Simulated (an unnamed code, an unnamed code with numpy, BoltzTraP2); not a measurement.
# Carriers in BeTe, part 2 of 3

How do electrons and holes move in BeTe? Find the band edges, their curvature and the transport coefficients against doping.

unnamed code; DFT LDA, scalar-relativistic, plane waves, PAW.

So far, gap on the ground-state mesh (eV): step 2 (a first look on a coarse mesh) 2.20; step 3 (relaxing the structure) 2.07; step 4 (tight relaxation) 2.06. The relaxed cell has a = 3.911, c = 6.463 Å (conventional setting).

### 5. Bands over the whole zone

A mesh of 18×18×10 points at fixed density shows where the extrema lie and feeds the interpolation.

File input.yaml:

```yaml
crystal:
  lattice:
    - [3.9114902498, 0.0, 0.0]
    - [-1.9557451249, 3.387449923, 0.0]
    - [0.0, 0.0, 6.4633217837]
  atoms:
    - { symbol: Be, position: [0.6666666667, 0.3333333333, 0.5008167188] }
    - { symbol: Be, position: [0.3333333333, 0.6666666667, 0.0008167188] }
    - { symbol: Te, position: [0.6666666667, 0.3333333333, 0.8741842812] }
    - { symbol: Te, position: [0.3333333333, 0.6666666667, 0.3741842812] }
kpoints:
  mp_grid: { grid: [9, 9, 4] }
  band_path:
    path:
      - [[0.0, 0.0, 0.0], [0.5, 0.0, 0.0], [0.33333333, 0.33333333, 0.0], [0.0, 0.0, 0.0], [0.0, 0.0, 0.5], [0.5, 0.0, 0.5], [0.33333333, 0.33333333, 0.5], [0.0, 0.0, 0.5]]
      - [[0.5, 0.0, 0.5], [0.5, 0.0, 0.0]]
      - [[0.33333333, 0.33333333, 0.5], [0.33333333, 0.33333333, 0.0]]
    npoints: 8
hamiltonian:
  xc: lda
scf:
  occupations: { method: gaussian, width: 0.01 }
  n_extra_bands: 10
output:
  eigenvalues: true
  boltztrap: { nscf_kmesh: [18, 18, 10] }
checkpoint:
  read: start.run
  write: ck
  compress: false
  write_wavefunctions: false
  write_every: 100000
```

Started as:

```bash
$ dft run input.yaml --threads 2 --pin off --max-ram 5120MiB --backend cpu --events-out ev --progress --plain --runs-dir out
```

Numbers of over 12 decimals in the logs are rounded to 6 here.

Log:

```text
[...]
Crystal: 4 atoms, lattice volume = 85.639 Å³
Basis set: ecut = 420 eV, 1689 PW (Γ)
Bands: 28, of which v1, the nominal top of the filled ones, is band 18 counted from 1 (17 counted from 0)
Symmetry: 12 space group operations
[...]
k-points: 36 of 324 (time reversal used)
[...]
SCF iter   3: F=-13832.286706 eV  HF=-13832.286706 eV  |F-HF|=7.64e-11  |Δ(HF+E_count)|=  8.19e-11  Δρ=8.00e-7  dr2=2.99e-10  ethr=1.73e-12  ⟨swp⟩=1.0  Hψ=2160  notcnv=0
SCF 1 converged in 3 iterations: F = -13832.286706 eV  dr2 = 2.99e-10
[...]
NSCF: frozen V_eff on 75 k-points
[...]
SCF converged after 3 iterations
Free energy (F): -13832.286706 eV
[...]
Internal energy: -13832.286706 eV  (E = F + TS)
E sigma→0 (E₀):  -13832.286706 eV
Fermi energy:    8.864838 eV
[...]
--- Band table (eV; the first three rows and the last of 36) ---
  k-point 0: bands = [... 14 lower, 6.5213, 7.6147, 7.8330, 7.8330, 10.6789, 11.1526, 11.1526, 11.3142, ... 6 higher]
  k-point 1: bands = [... 14 lower, 6.6711, 6.6711, 7.5788, 7.5788, 10.7929, 11.4124, 11.4124, 11.5040, ... 6 higher]
  k-point 2: bands = [... 14 lower, 7.0773, 7.0773, 7.0773, 7.0773, 11.1124, 11.1124, 12.0327, 12.0327, ... 6 higher]
  k-point 35: bands = [... 14 lower, 3.6623, 3.6623, 5.9947, 5.9947, 11.0981, 11.0981, 12.5412, 12.5412, ... 6 higher]
```

The job ended after 25 s (2 threads of Arm Neoverse V2, shared host; peak memory 0.47 GiB).

Electronic bands along the path, in eV, zero at the Fermi level of the run; v1 is the highest filled band, c1 the lowest empty one:

```csv
point,v4,v3,v2,v1,c1,c2,c3,c4
Γ,-2.34,-1.25,-1.03,-1.03,1.81,2.29,2.29,2.45
M,-5.08,-3.89,-3.59,-2.33,1.07,2.73,3.19,3.45
K,-5.58,-4.22,-4.22,-4.15,1.03,5.04,5.04,5.58
Γ,-2.34,-1.25,-1.03,-1.03,1.81,2.29,2.29,2.45
A,-1.79,-1.79,-1.79,-1.79,2.25,2.25,3.17,3.17
L,-3.26,-3.26,-3.25,-3.25,1.36,1.36,2.35,2.35
H,-5.20,-5.20,-2.87,-2.87,2.23,2.23,3.68,3.68
A,-1.79,-1.79,-1.79,-1.79,2.25,2.25,3.17,3.17
jump to L,-3.26,-3.26,-3.25,-3.25,1.36,1.36,2.35,2.35
M,-5.08,-3.89,-3.59,-2.33,1.07,2.73,3.19,3.45
jump to H,-5.20,-5.20,-2.87,-2.87,2.23,2.23,3.68,3.68
K,-5.58,-4.22,-4.22,-4.15,1.03,5.04,5.04,5.58
```

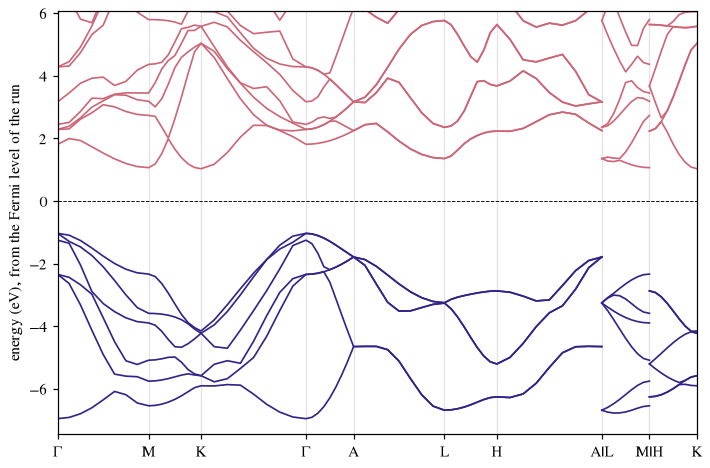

Electronic bands along the path; lines of filled and empty bands in two colours.

On this path the gap is indirect, 2.06 eV, with the valence top at Γ and the conduction bottom at K. The least direct gap is 2.85 eV.

### 6. Effective masses

The curvature is taken from levels at small steps around each extremum, in 13 directions and at two step lengths.

input.yaml, the sections that differ from step 5:

```yaml
kpoints:
  mp_grid: { grid: [9, 9, 4] }
output:
  eigenvalues: true
  eigenstates:
    kpoints:
      - [0.333333333, 0.333333333, 0.0]
      - [0.338313597, 0.330843201, 0.0]
      - [0.333333333, 0.337646369, 0.0]
      - [0.333333333, 0.333333333, 0.008229357]
      - [0.336854912, 0.334622321, 0.0]
      - [0.336854912, 0.328522768, 0.0]
      - [0.336854912, 0.331572544, 0.005819034]
      - [0.336854912, 0.331572544, -0.005819034]
      [... 204 more points cut here ...]
# crystal, hamiltonian, scf, checkpoint: as in step 5
```

Log:

```text
[...]
Crystal: 4 atoms, lattice volume = 85.639 Å³
Basis set: ecut = 420 eV, 1689 PW (Γ)
Bands: 28, of which v1, the nominal top of the filled ones, is band 18 counted from 1 (17 counted from 0)
Symmetry: 12 space group operations
[...]
k-points: 36 of 324 (time reversal used)
[...]
SCF iter   3: F=-13832.286706 eV  HF=-13832.286706 eV  |F-HF|=7.64e-11  |Δ(HF+E_count)|=  8.19e-11  Δρ=8.00e-7  dr2=2.99e-10  ethr=1.73e-12  ⟨swp⟩=1.0  Hψ=2160  notcnv=0
SCF 1 converged in 3 iterations: F = -13832.286706 eV  dr2 = 2.99e-10
[...]
SCF converged after 3 iterations
Free energy (F): -13832.286706 eV
[...]
Internal energy: -13832.286706 eV  (E = F + TS)
E sigma→0 (E₀):  -13832.286706 eV
Fermi energy:    8.864838 eV
[...]
--- Band table (eV; the first three rows and the last of 36) ---
  k-point 0: bands = [... 14 lower, 6.5213, 7.6147, 7.8330, 7.8330, 10.6789, 11.1526, 11.1526, 11.3142, ... 6 higher]
  k-point 1: bands = [... 14 lower, 6.6711, 6.6711, 7.5788, 7.5788, 10.7929, 11.4124, 11.4124, 11.5040, ... 6 higher]
  k-point 2: bands = [... 14 lower, 7.0773, 7.0773, 7.0773, 7.0773, 11.1124, 11.1124, 12.0327, 12.0327, ... 6 higher]
  k-point 35: bands = [... 14 lower, 3.6623, 3.6623, 5.9947, 5.9947, 11.0981, 11.0981, 12.5412, 12.5412, ... 6 higher]
```

It took 22 s on 2 threads; peak memory 0.47 GiB.

This step gave:

```
gap                             : 2.064 eV
least direct gap at the extrema : 2.846 eV
```

Principal masses from central differences at 0.008 and 0.03 1/Å; none where several bands meet, where no mass tensor could be fitted or where the gap at the point is too small for a parabola. Band extrema:

```csv
band,point,k1,k2,k3,valleys in the zone,degeneracy,E - E_VBM (eV),direct gap there (eV),m1 (m_e),m2 (m_e),m3 (m_e),DOS mass of one valley (m_e),conductivity mass (m_e),non-parabolicity (1/eV)
conduction,K,0.3333,0.3333,0,2,1,2.064,5.182,0.265,0.448,0.448,0.376,0.364,-
conduction,M,0,-0.5,0,3,1,2.099,3.399,0.143,1.34,1.47,0.656,0.356,-
conduction,Γ,0,0,0,1,1,2.846,2.846,0.195,0.195,1.94,0.419,0.278,-
valence,Γ,0,0,0,1,2,0,2.846,-,-,-,-,-,-
```

Cartesian directions of the cell. Directional masses, by row:

```csv
band,point,branch from the edge,offset from the edge (eV),m along 100 (m_e),m along 010 (m_e),m along 001 (m_e),m along 110 (m_e),m along 101 (m_e),m along 011 (m_e),m along 111 (m_e)
conduction,K,1,0,0.448,0.448,0.265,0.448,0.333,0.333,0.364
conduction,M,1,0,0.143,1.47,1.34,0.261,0.258,1.41,0.356
conduction,Γ,1,0,0.195,0.195,1.95,0.195,0.354,0.354,0.278
valence,Γ,1,0,0.848,0.855,0.782,0.851,0.814,0.815,0.826
valence,Γ,2,0,0.159,0.159,0.782,0.159,0.264,0.264,0.216
```

Band alignment, in eV, zero at the valence-band maximum:

```csv
,energy (eV)
conduction K,2.06
conduction M,2.10
conduction Γ,2.85
valence Γ,0.00
valence Γ,0.00
```

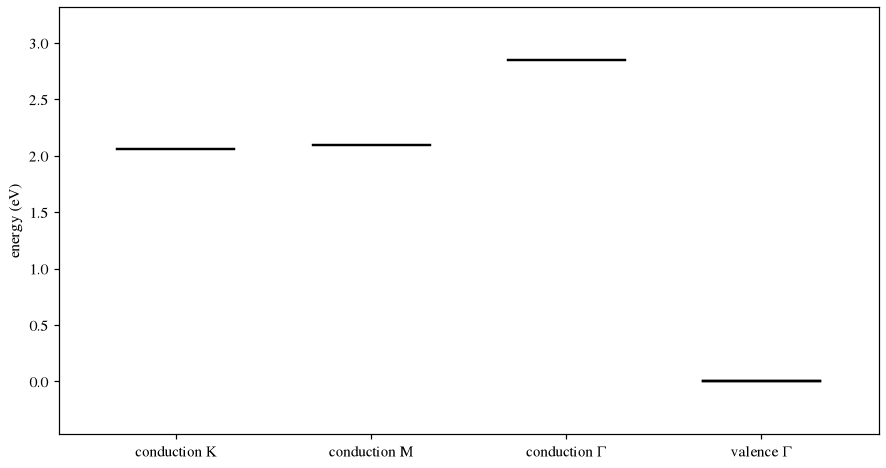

Band alignment.

The refined gap is 2.064 eV, within a few meV of the value on the ground-state mesh. Spin–orbit coupling is left out, and with these heavy atoms it can move the edges and change the masses.

### 7. Transport from the interpolated bands

The bands are interpolated by star functions and summed on a fine mesh. With rigid bands and one relaxation time τ, the Seebeck coefficient is free of τ and the conductivities scale with it.

This step: DFT LDA, scalar-relativistic, plane waves, PAW (unnamed code with numpy post-processing).

This step gave:

| Item | Value |
| --- | --- |
| hole density-of-states mass at 300 K | 0.912 m_e, all valleys |
| electron density-of-states mass at 300 K | 1 m_e, all valleys; rough where light |
| gap used | 2.064 eV |

Rigid bands, constant relaxation time; rows that the mesh does not resolve are left out; y agrees with x. Transport, by row, the first 40 of 48 rows:

```csv
T (K),"doping (cm^-3, + holes)",mu - E_VBM (eV),S x (uV/K),S z (uV/K),sigma/tau x (1/(Ω m s)),sigma/tau z (1/(Ω m s)),kappa_e/tau x (W/(m K s)),kappa_e/tau z (W/(m K s)),S² sigma/tau x (W/(m K² s)),S² sigma/tau z (W/(m K² s)),"R_H, B along z (cm³/C)",Lorenz number (1e-8 V²/K²),conductivity mass (m_e),minority/majority carriers,mean S with tau ~ 1/DOS (uV/K)
300,-1.00e21,2.258,-78.7,-73.3,9.16e19,3.69e19,6.12e14,2.56e14,5.67e11,1.99e11,-0.00225,2.24,0.384,2.60e-40,-43
300,-3.00e20,2.17,-131.1,-111.5,2.68e19,1.26e19,1.92e14,9.09e13,4.61e11,1.56e11,-0.00865,2.39,0.383,2.50e-38,-64.9
300,-1.00e20,2.116,-199.9,-162.5,8.47e18,4.77e18,5.87e13,3.29e13,3.39e11,1.26e11,-0.0298,2.31,0.389,6.20e-37,-115.2
300,-3.00e19,2.074,-291.1,-237.8,2.44e18,1.63e18,1.71e13,1.08e13,2.07e11,9.21e10,-0.109,2.31,0.389,1.00e-35,-172.7
300,-1.00e19,2.042,-380.5,-320.3,8.01e17,5.78e17,5.72e12,3.77e12,1.16e11,5.93e10,-0.341,2.33,0.388,1.10e-34,-246.4
300,-3.00e18,2.009,-481.9,-418.9,2.39e17,1.78e17,1.72e12,1.15e12,5.54e10,3.13e10,-1.16,2.34,0.387,1.30e-33,-341.7
300,-1.00e18,1.98,-575.9,-512,7.94e16,5.99e16,5.75e11,3.87e11,2.63e10,1.57e10,-3.48,2.34,0.387,1.20e-32,-433.9
300,-1.00e17,1.921,-773.9,-709.7,7.93e15,6.01e15,5.76e10,3.89e10,4.75e9,3.03e9,-34.9,2.35,0.386,1.20e-30,-631.2
300,1.00e17,0.1392,677.7,672.2,5.55e15,3.46e15,3.01e10,2.03e10,2.55e9,1.56e9,121,1.84,0.581,1.20e-30,631
300,1.00e18,0.0793,479.5,474.2,5.55e16,3.46e16,3.02e11,2.03e11,1.28e10,7.77e9,12.1,1.85,0.581,1.20e-32,433
300,3.00e18,0.05,385.4,380.5,1.67e17,1.04e17,9.10e11,6.12e11,2.48e10,1.50e10,4,1.86,0.581,1.20e-33,339.2
300,1.00e19,0.0159,283.6,280.1,5.57e17,3.43e17,3.08e12,2.07e12,4.48e10,2.69e10,1.18,1.88,0.58,1.00e-34,238.7
300,3.00e19,-0.021,194.6,194.7,1.68e18,1.01e18,9.60e12,6.39e12,6.35e10,3.84e10,0.378,1.95,0.581,8.00e-36,152.9
300,1.00e20,-0.0794,110.3,117.9,5.49e18,3.33e18,3.45e13,2.28e13,6.68e10,4.63e10,0.102,2.14,0.591,2.50e-37,76.8
300,3.00e20,-0.172,60.5,73.6,1.52e19,1.04e19,1.07e14,7.71e13,5.57e10,5.61e10,0.0278,2.38,0.621,2.30e-39,34
300,1.00e21,-0.3526,34,40,4.63e19,4.12e19,3.34e14,2.93e14,5.36e10,6.58e10,0.00722,2.39,0.632,6.50e-43,17.7
600,-1.00e21,2.24,-131.8,-127.6,8.91e19,3.63e19,1.05e15,4.68e14,1.55e12,5.92e11,-0.00225,2,0.394,9.50e-21,-84.9
600,-3.00e20,2.136,-215.4,-198.1,2.68e19,1.18e19,3.26e14,1.56e14,1.24e12,4.64e11,-0.0081,2.06,0.388,2.40e-19,-135.6
600,-1.00e20,2.064,-300.9,-274.2,8.80e18,4.18e18,1.09e14,5.56e13,7.97e11,3.14e11,-0.0256,2.1,0.388,2.90e-18,-204.6
600,-3.00e19,1.995,-400.8,-368.9,2.62e18,1.30e18,3.29e13,1.73e13,4.21e11,1.76e11,-0.0876,2.12,0.388,3.60e-17,-294.7
600,-1.00e19,1.937,-494.3,-460.6,8.71e17,4.37e17,1.10e13,5.83e12,2.13e11,9.27e10,-0.265,2.12,0.388,3.40e-16,-384.6
600,-3.00e18,1.874,-597.7,-563.2,2.61e17,1.32e17,3.29e12,1.76e12,9.32e10,4.18e10,-0.887,2.13,0.388,3.80e-15,-486.5
600,-1.00e18,1.817,-692.2,-657.6,8.70e16,4.40e16,1.10e12,5.86e11,4.17e10,1.90e10,-2.66,2.13,0.388,3.40e-14,-580.7
600,-1.00e17,1.698,-890.6,-855.9,8.69e15,4.40e15,1.10e11,5.86e10,6.90e9,3.22e9,-26.6,2.13,0.388,3.40e-12,-778.9
600,1.00e17,0.3329,768.1,781.6,5.36e15,3.44e15,6.05e10,4.63e10,3.17e9,2.10e9,103,1.97,0.597,3.40e-12,717
600,1.00e18,0.2136,569.8,583.4,5.36e16,3.44e16,6.06e11,4.64e11,1.74e10,1.17e10,10.2,1.97,0.597,3.40e-14,518.8
600,3.00e18,0.1562,475.4,489.1,1.61e17,1.03e17,1.82e12,1.39e12,3.64e10,2.47e10,3.41,1.97,0.597,3.80e-15,424.5
600,1.00e19,0.0919,372.6,386.8,5.35e17,3.44e17,6.09e12,4.66e12,7.43e10,5.15e10,1.01,1.98,0.597,3.30e-16,322.1
600,3.00e19,0.0295,280.6,296.1,1.60e18,1.03e18,1.85e13,1.41e13,1.26e11,9.06e10,0.332,2.01,0.599,3.20e-17,231.1
600,1.00e20,-0.0517,186.4,204.8,5.23e18,3.47e18,6.37e13,4.86e13,1.82e11,1.46e11,0.0934,2.1,0.607,2.00e-18,139.6
600,3.00e20,-0.1565,116.6,136.9,1.49e19,1.09e19,1.97e14,1.55e14,2.03e11,2.04e11,0.0274,2.25,0.622,8.90e-20,74.6
600,1.00e21,-0.3442,66.2,77.5,4.59e19,4.10e19,6.37e14,5.68e14,2.01e11,2.46e11,0.00725,2.31,0.637,7.10e-22,36.8
900,-1.00e21,2.213,-168.9,-170.9,8.62e19,3.58e19,1.38e15,6.71e14,2.46e12,1.05e12,-0.00231,1.83,0.406,4.90e-14,-121.4
900,-3.00e20,2.085,-263.2,-256.1,2.62e19,1.13e19,4.18e14,2.11e14,1.81e12,7.39e11,-0.00792,1.83,0.399,8.40e-13,-192.4
900,-1.00e20,1.989,-354.2,-342.4,8.72e18,3.85e18,1.40e14,7.25e13,1.09e12,4.52e11,-0.0242,1.84,0.397,8.80e-12,-272.9
900,-3.00e19,1.891,-456.5,-442.6,2.61e18,1.17e18,4.23e13,2.20e13,5.45e11,2.29e11,-0.0815,1.85,0.396,1.00e-10,-370.6
900,-1.00e19,1.805,-550.7,-536.2,8.71e17,3.91e17,1.41e13,7.38e12,2.64e11,1.12e11,-0.245,1.85,0.396,9.40e-10,-463.4
900,-3.00e18,1.711,-654.3,-639.6,2.61e17,1.18e17,4.23e12,2.22e12,1.12e11,4.81e10,-0.818,1.85,0.396,1.00e-8,-566.4
900,-1.00e18,1.626,-748.9,-734.1,8.71e16,3.92e16,1.41e12,7.40e11,4.88e10,2.11e10,-2.45,1.85,0.396,9.40e-8,-660.9
900,-1.00e17,1.447,-947.3,-932.5,8.71e15,3.92e15,1.41e11,7.42e10,7.81e9,3.41e9,-24.5,1.86,0.396,9.50e-6,-859.2
```

Mean of the diagonal. The Seebeck coefficient by p-type doping:

```csv
p-type doping (cm^-3),300 K (μV/K),600 K (μV/K),900 K (μV/K)
1.0e17,676,773,835
1.0e18,478,574,637
3.0e18,384,480,542
1.0e19,282,377,439
3.0e19,195,286,346
1.0e20,113,192,249
3.0e20,64.8,123,169
1.0e21,36,70,100
```

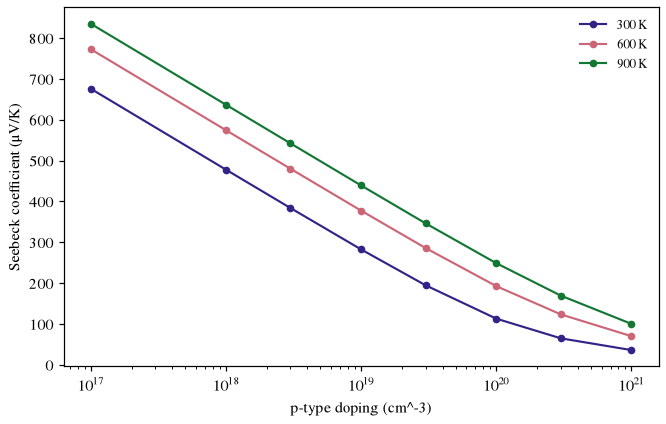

Seebeck coefficient, plotted against p-type doping.

The density of states has structure finer than the step of the table below, so its rows give means over 0.25 eV, whole bins alone (the curve runs from -1.5 to 3.56 eV). Peaks (eV: height): 3.160: 3.27.

Table of density of states by energy, zero at the valence-band maximum; means over each step:

```csv
energy (eV),density of states (states/eV/cell)
-1.25,1.92
-1.00,1.25
-0.75,0.875
-0.50,0.584
-0.25,0.319
0.00,0.0592
0.25,0
0.50,0
0.75,0
1.00,0
1.25,0
1.50,0
1.75,0
2.00,0.0262
2.25,0.851
2.50,1.51
2.75,1.96
3.00,2.69
3.25,2.82
```

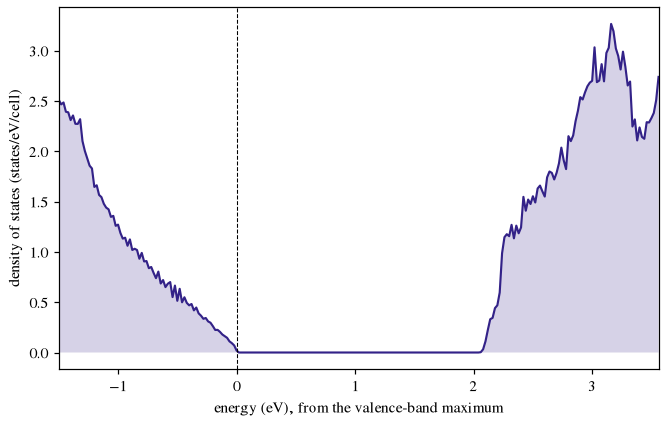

Density of states, plotted against energy.

Settings: bands on 18×18×10 points, 1429 star functions (5 a point), sums on 108×108×55; no shift of the gap.

The thermal density-of-states mass of electrons, 1 mₑ, differs from 0.60 mₑ from the curvature and the valley count: further valleys within a few kT add their states.

[end of part 2 of 3]

[Launcher and loader lines and one remark on files are left out of these logs.]

[Logs are printed without paths, hosts, clocks, repeated set-up lines and the standing remarks that a program may print on its own settings, such as how far it seeks lower states.]

[Hosts, paths, dates, database ids (printed as entryN), source tags and the programs' standing remarks are cut or masked in the printed files.]
